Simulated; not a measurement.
# K2HgSbBr6: what the electrons do

Space group Fm-3m. It comes out metallic: the primitive cell's electron count is odd and spin wasn't tried, so the real compound may order its spins or charges. The cell comes from a database of computed structures, not from a measurement.

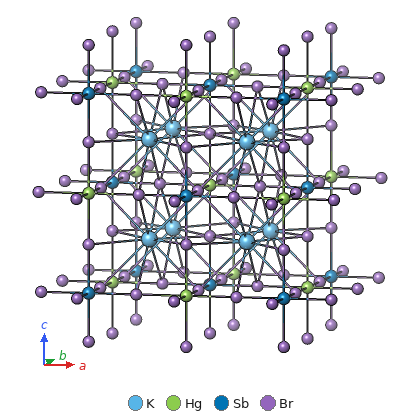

The conventional cell.

```
CELL_PARAMETERS angstrom
11.52836 0.00000 0.00000
0.00000 11.52836 0.00000
0.00000 0.00000 11.52836
ATOMIC_POSITIONS crystal
K 0.75000 0.25000 0.25000
K 0.25000 0.75000 0.25000
K 0.25000 0.25000 0.75000
K 0.75000 0.75000 0.75000
K 0.25000 0.25000 0.25000
K 0.75000 0.75000 0.25000
K 0.75000 0.25000 0.75000
K 0.25000 0.75000 0.75000
Hg 0.50000 0.00000 0.00000
Hg 0.00000 0.50000 0.00000
Hg 0.00000 0.00000 0.50000
Hg 0.50000 0.50000 0.50000
Sb 0.00000 0.00000 0.00000
Sb 0.50000 0.50000 0.00000
Sb 0.50000 0.00000 0.50000
Sb 0.00000 0.50000 0.50000
Br 0.24343 0.00000 0.00000
Br 0.74343 0.50000 0.00000
Br 0.74343 0.00000 0.50000
Br 0.24343 0.50000 0.50000
Br 0.00000 0.00000 0.24343
Br 0.50000 0.50000 0.24343
Br 0.50000 0.00000 0.74343
Br 0.00000 0.50000 0.74343
Br 0.75657 0.00000 0.00000
Br 0.25657 0.50000 0.00000
Br 0.25657 0.00000 0.50000
Br 0.75657 0.50000 0.50000
Br 0.00000 0.24343 0.00000
Br 0.50000 0.74343 0.00000
Br 0.50000 0.24343 0.50000
Br 0.00000 0.74343 0.50000
Br 0.50000 0.25657 0.00000
Br 0.00000 0.75657 0.00000
Br 0.00000 0.25657 0.50000
Br 0.50000 0.75657 0.50000
Br 0.50000 0.00000 0.25657
Br 0.00000 0.50000 0.25657
Br 0.00000 0.00000 0.75657
Br 0.50000 0.50000 0.75657
```

Level of theory: DFT r2SCAN, scalar-relativistic, plane waves, PAW.

Core electrons are frozen (PAW), so the maps are meaningful between the atoms, not at the nuclei.

### 1. Bonding charge

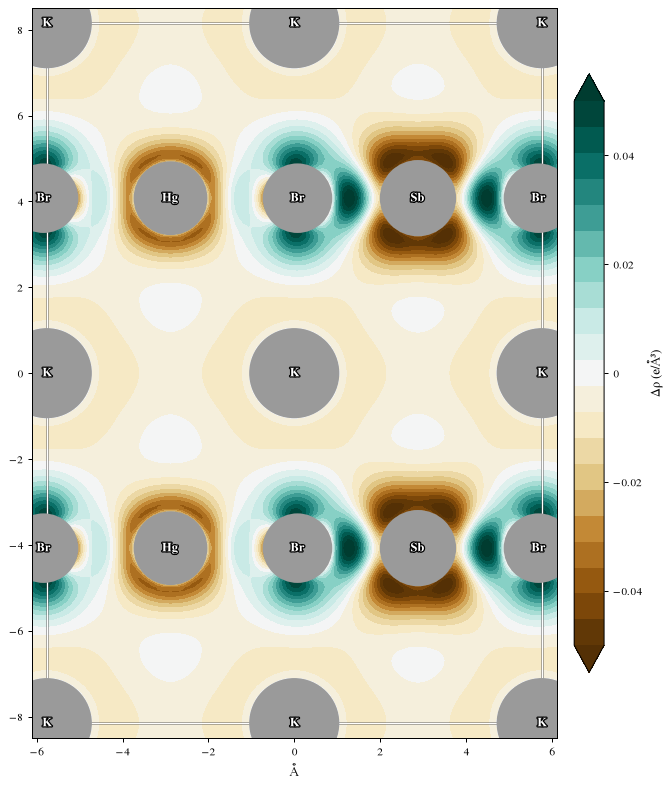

Deformation density (self-consistent density less superposed neutral spherical atoms): a map on the (110) plane of the conventional cell, with grey discs over the atomic cores. Cores are masked to 1.0 Å (K), 0.9 Å (Hg), 0.9 Å (Sb) and 0.8 Å (Br).

Question: What does the deformation density say about the bonding?

Answer: Br–Sb (2.81 Å): Δρ is +0.04 e/Å³ at the midpoint. Br–Hg (2.96 Å): Δρ is +0.007 e/Å³ at the midpoint, so little or no bond charge builds up halfway. Over the whole cell, outside the masked cores, the largest gain, 0.05 e/Å³, lies 1.2 Å from a bromine nucleus and 1.6 Å from an antimony one, and the largest loss, 0.05 e/Å³, lies 1.1 Å from an antimony nucleus. The rearranged charge, half the integral of |Δρ|, is about 0.19 e an atom. Bader charges: K +0.93, Hg +0.45, Sb +1.32 and Br −0.60 e.

### 2. States by energy

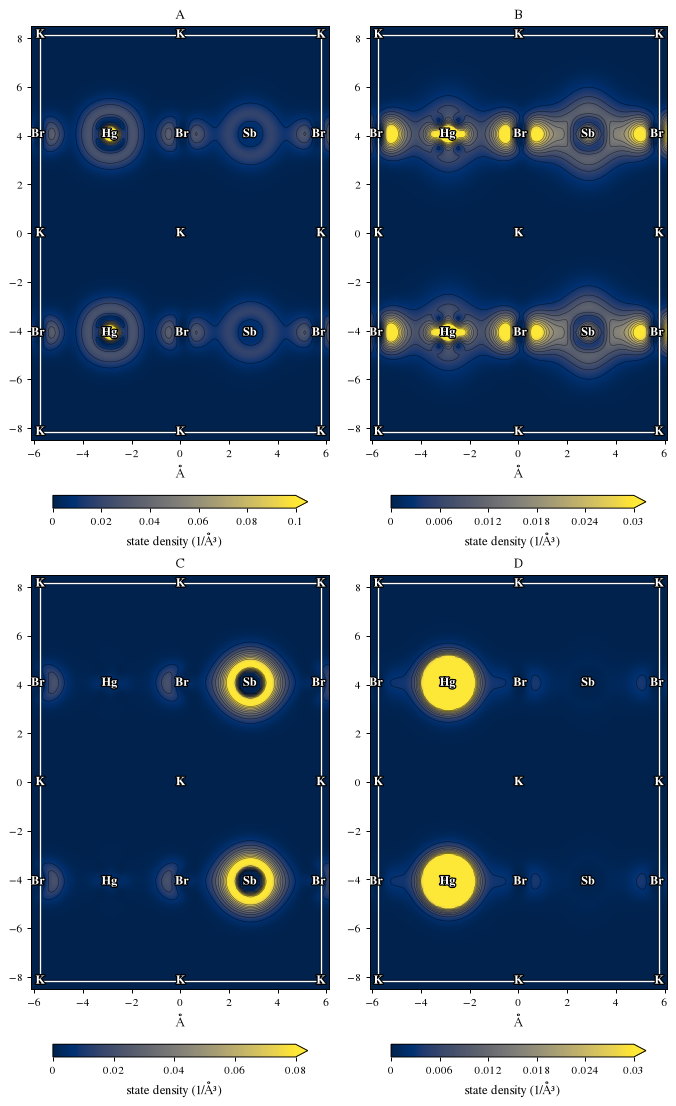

K2HgSbBr6: densities of the states in four energy windows, on the (110) plane of the conventional cell.

Question: Match the panels to the energy ranges (zero at the Fermi level): −9.81 to −9.59 eV, −6.71 to −6.27 eV, −5.9 to −3.9 eV and −1.2 to 0.0 eV.

Answer: Panel A: −1.2 to 0.0 eV, the filled states just under the Fermi level, mainly Br 4p (40 %), Hg 6s (30 %) and Sb 5p (15 %).
Panel B: −5.9 to −3.9 eV, the lower third of the occupied valence band, mainly Br 4p (65 %) and Sb 5p (20 %).
Panel C: −9.81 to −9.59 eV, a separate group of bands, mainly Sb 5s (65 %), Br 4p (25 %) and Br 4s (10 %).
Panel D: −6.71 to −6.27 eV, a separate group of bands, mainly Hg 5d (90 %).
The characters are Löwdin shares on a minimal set of atomic orbitals.

### 3. Change of volume

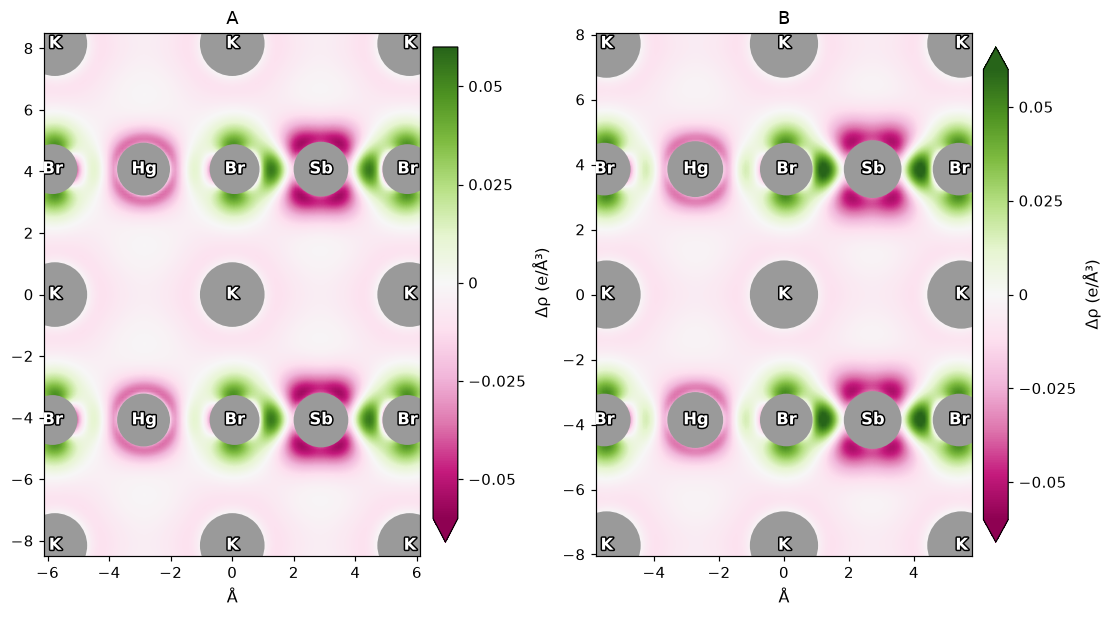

K2HgSbBr6: deformation density on the (110) plane of the conventional cell at two volumes, with the same fractional coordinates and one colour scale. Grey discs cover the cores.

Question: Which panel is the larger cell, by how much, and what changes?

Answer: A is the larger cell: B has 85 % of the volume of A. From A to B, Br–Sb goes from 2.81 to 2.66 Å, and Δρ at its midpoint from +0.04 to +0.06 e/Å³. From A to B, Br–Hg goes from 2.96 to 2.80 Å, and Δρ at its midpoint from +0.007 to +0.012 e/Å³. The pressure is −0.7 GPa in A and 4.3 GPa in B. Bader charges in A: K +0.93, Hg +0.45, Sb +1.32 and Br −0.60 e; in B: K +0.91, Hg +0.41, Sb +1.36 and Br −0.60 e. The rearranged charge is 0.19 e an atom in A and 0.17 e in B. The scaled cell isn't relaxed: forces reach 0.5 eV/Å.

### 4. Putting it together

The two pressures give a mean stiffness −ΔP/Δln V of about 31 GPa over this range, with the atoms held at their fractional positions.

Run times: 76 s (base cell), 27 s (state densities) and 73 s (scaled cell), on 2 threads of Arm Neoverse N1 (shared host).
